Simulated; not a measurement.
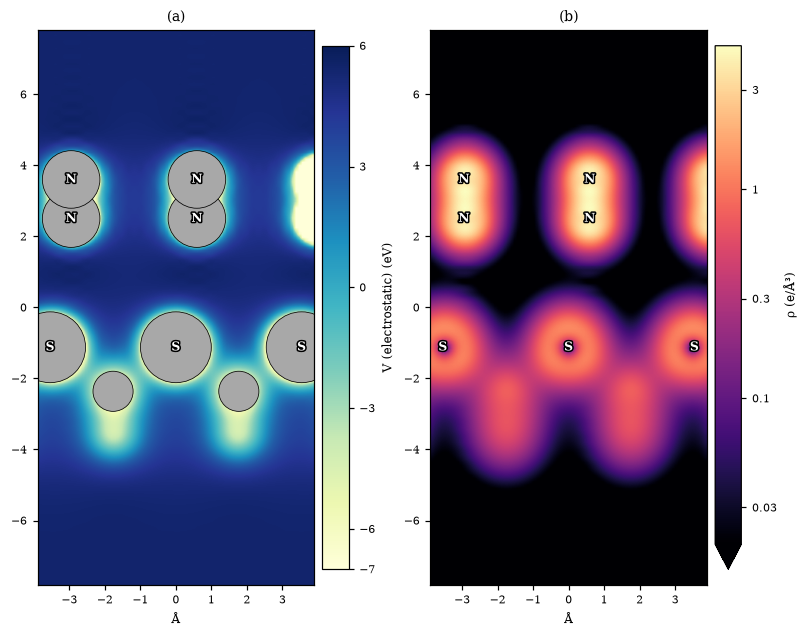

PtS$_{2}$N$_{2}$ (slab). (a) electrostatic potential energy of an electron; (b) valence pseudo-density on the (100) plane of the calculation cell, a cut from vacuum to vacuum. Grey discs cover the atomic cores in the potential map.

Computed with DFT PBE+D3(BJ), scalar-relativistic, plane waves, PAW.

Read the bonding off the picture.

- The section cuts through S and N sites.
- N–N (1.10 Å): ρ at the midpoint is about 4.6 e/Å³.
- The density dies away to nearly zero in the vacuum.
- Outside the cores the potential energy rises away from the atoms and is highest in the vacuum; its zero is arbitrary.

Does the calculation give a band gap?

It is gapped, with a Kohn–Sham gap of 1.8 eV on the k-point mesh (the band edges may lie off the mesh, which would make the gap smaller).

The PBE+D3(BJ) relaxation behind this (5 atoms in its input) needed 3.1 min (wall time) on one thread of Intel Xeon Platinum 8375C (Ice Lake), with a peak memory of 0.57 GiB. The host was shared, so the time is rough. The program was a development build.
